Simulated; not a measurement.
# C₃H₁₁NSn: one molecule under many settings, part 2 of 2

Gaussian basis; the settings change from run to run. Earlier steps stand in the parts before.

## 9. rPW86-PBE/STO-3G

Set apart from the defaults: multiplicity 3, D4 dispersion.

File in.yaml:

```yaml
crystal:
  periodic: [false, false, false]
  atoms:
    - {symbol: C, position_ang: [-1.005483, 0.501347, -1.759525]}
    - {symbol: Sn, position_ang: [-0.038226, 0.033464, 0.103357]}
    - {symbol: C, position_ang: [1.932920, 0.860717, 0.162588]}
    - {symbol: C, position_ang: [-0.057053, -2.075340, 0.458017]}
    - {symbol: N, position_ang: [-0.999302, 0.846921, 1.710865]}
    - {symbol: H, position_ang: [-1.040687, 1.582126, -1.904304]}
    - {symbol: H, position_ang: [-0.461434, 0.055047, -2.594034]}
    - {symbol: H, position_ang: [-2.025668, 0.114688, -1.761679]}
    - {symbol: H, position_ang: [2.389165, 0.650248, 1.130361]}
    - {symbol: H, position_ang: [2.554178, 0.429164, -0.623482]}
    - {symbol: H, position_ang: [1.895365, 1.941759, 0.020258]}
    - {symbol: H, position_ang: [0.412870, -2.289390, 1.418425]}
    - {symbol: H, position_ang: [0.486470, -2.601818, -0.327797]}
    - {symbol: H, position_ang: [-1.082527, -2.447244, 0.479022]}
    - {symbol: H, position_ang: [-1.034958, 1.858472, 1.699724]}
    - {symbol: H, position_ang: [-1.948531, 0.517139, 1.832604]}
basis:
  gaussian: {orbitals: STO-3G}
magnetization: {spin_polarized: true, initial_magnetization: 2}
hamiltonian: {xc: {name: rPW86-PBE}, dispersion: d4}
output: {forces: true}
```

Started as:

```bash
$ dft run in.yaml --threads 4 --pin off --events-out ev --progress --plain --max-ram 11315MiB
```

Log (excerpt; [...] marks lines left out):

```text
Functional definition: rPW86-PBE
  name "rPW86-PBE"
  cite "Murray, Lee & Langreth, J. Chem. Theory Comput. 5, 2754 (2009) doi:10.1021/ct900365q"
  cite "Perdew, Burke & Ernzerhof, Phys. Rev. Lett. 77, 3865 (1996) doi:10.1103/PhysRevLett.77.3865"
  parent pbe
[...]
793 factors; integrals over basis functions are off by at most 4.9e-5 eV
[...]
mean field -167082.32322152 eV, -6140.1621259245 hartree, gradient 2.7e-5 eV, S^2 2.001701; 4 other end points of the search recorded, 0 dependent functions left out
[...]
reference -167082.32331571 eV, -6140.1621293859 hartree; 44, 42 occupied and 14, 16 virtual orbitals, 793 factors
Total energy: -167082.69084631 eV, -6140.1756358864 hartree
Atom 0 at    -1.005483     0.501347    -1.759525 Å, force     0.521786    -0.456061    -1.011239 eV/Å
Atom 1 at    -0.038226     0.033464     0.103357 Å, force     1.057551    -0.840824    -1.198844 eV/Å
[...]
Atom 6 at    -0.461434     0.055047    -2.594034 Å, force     0.171527    -0.192165    -0.796125 eV/Å
Atom 7 at    -2.025668     0.114688    -1.761679 Å, force    -0.414970    -0.186059     0.041369 eV/Å
Atom 8 at     2.389165     0.650248     1.130361 Å, force     0.330492    -0.050691     0.365881 eV/Å
Atom 9 at     2.554178     0.429164    -0.623482 Å, force     0.740074     0.010644    -0.279189 eV/Å
Atom 10 at     1.895365     1.941759     0.020258 Å, force     0.079472     0.415823    -0.053525 eV/Å
Atom 11 at     0.412870    -2.289390     1.418425 Å, force     0.211337    -0.238475     0.382118 eV/Å
Atom 12 at     0.486470    -2.601818    -0.327797 Å, force     0.235698    -0.724074    -0.209316 eV/Å
Atom 13 at    -1.082527    -2.447244     0.479022 Å, force    -0.359047    -0.228599     0.015381 eV/Å
Atom 14 at    -1.034958     1.858472     1.699724 Å, force    -0.147491     4.074583     0.849987 eV/Å
Atom 15 at    -1.948531     0.517139     1.832604 Å, force    -3.741667    -1.204979     1.371293 eV/Å
Dipole moment:    -0.344102     0.258555     0.247788 e Å
```

It took 7 s on 4 threads of Arm Neoverse V1, shared host; peak memory 0.3 GiB.

Largest force 4.165 eV/Å, dipole 2.39 D, ⟨S²⟩ 2.002.

## 10. B3LYP5/def2-TZVP

Set apart from the defaults: density fitting with def2-universal-jkfit, finite nuclei.

Edit in.yaml of step 9 so:

```diff
@@ -20,5 +20,3 @@
 basis:
-  gaussian: {orbitals: STO-3G}
-magnetization: {spin_polarized: true, initial_magnetization: 2}
-hamiltonian: {xc: {name: rPW86-PBE}, dispersion: d4}
-output: {forces: true}
+  gaussian: {orbitals: def2-TZVP, fitting: {mean_field: def2-universal-jkfit}, nuclear_model: gaussian}
+hamiltonian: {xc: {name: B3LYP5}}
```

The command is unchanged.

Log (excerpt; [...] marks lines left out):

```text
Functional definition: B3LYP5
  name "B3LYP5"
  cite "Stephens, Devlin, Chabalowski & Frisch, J. Phys. Chem. 98, 11623 (1994) doi:10.1021/j100096a001"
  cite "Becke, Phys. Rev. A 38, 3098 (1988) doi:10.1103/PhysRevA.38.3098"
  cite "Lee, Yang & Parr, Phys. Rev. B 37, 785 (1988) doi:10.1103/PhysRevB.37.785"
  cite "Vosko, Wilk & Nusair, Can. J. Phys. 58, 1200 (1980) doi:10.1139/p80-159"
[...]
718 factors; integrals over basis functions are off by at most 4.3e-1 eV
[...]
mean field -10610.84009376 eV, -389.9411811598 hartree, gradient 1.6e-5 eV, S^2 0.000000; 0 other end points of the search recorded, 0 dependent functions left out
reference -10610.84042752 eV, -389.9411934253 hartree; 29, 29 occupied and 211, 211 virtual orbitals, 718 factors
Total energy: -10610.84042752 eV, -389.9411934253 hartree
```

Wall time 3.3 s (4 threads of Arm Neoverse V1, shared host); peak memory 0.42 GiB.

## 11. All runs side by side

```
              level  charge  multiplicity               geometry  functions  energy (eV)     time
PBEsol/ANO-RCC-VTZP       0             1                relaxed        342  -172740.327  7.8 min
B2GP-PLYP/def2-SVPD       0             3                 shaken        200   -10580.776     70 s
   PBE0-DH/def2-SVP       0             1  relaxed, point charge        137   -10600.302     14 s
 rPW86-PBE/def2-SVP       1             2                relaxed        137   -10611.022     14 s
   revPBE/def2-TZVP       0             1  relaxed, point charge        240   -10615.134      5 s
 r2SCANh/def2-TZVPD       0             1                 shaken        303   -10605.753     10 s
 r2SCAN/def2-mTZVPP       0             1                 shaken        172   -10609.779    1.9 s
   rPW86-PBE/STO-3G       0             3                relaxed         58  -167082.691      7 s
   B3LYP5/def2-TZVP       0             1                relaxed        240   -10610.840    3.3 s
```

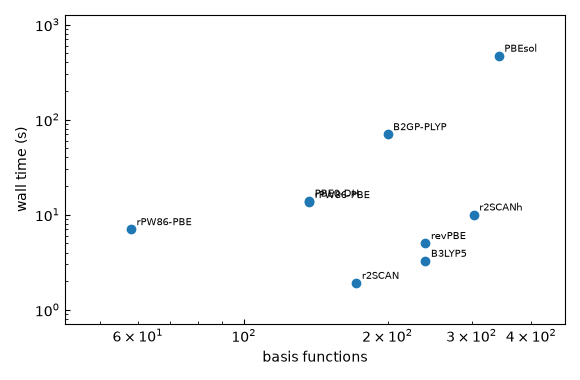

Wall time against the number of basis functions (shared host).

## 12. What came out

This closing draws on all 2 parts.

```
                                         quantity                         value
                                             runs                             9
                                         quickest     r2SCAN/def2-mTZVPP, 1.9 s
                                          slowest  PBEsol/ANO-RCC-VTZP, 7.8 min
spread of total energies, same state and geometry                   162129.5 eV
```

**Reading.** PBEsol/ANO-RCC-VTZP took 245 times as long as r2SCAN/def2-mTZVPP. The jobs differ in tasks and options as well as level. Total energies at one charge and spin differ by 162129 eV between levels, so only differences within one level mean anything. Some of these runs are scalar-relativistic and others not, which shifts the totals of all-electron atoms past neon by several eV an atom and more; core potentials, where a basis has them, take the core out of the total altogether. At the PBE0-D4/def2-TZVP geometry and in the same state, the sound runs without point charges leave forces up to 0.47 eV/Å (PBEsol/ANO-RCC-VTZP), against 8.9 eV/Å where the atoms were moved.
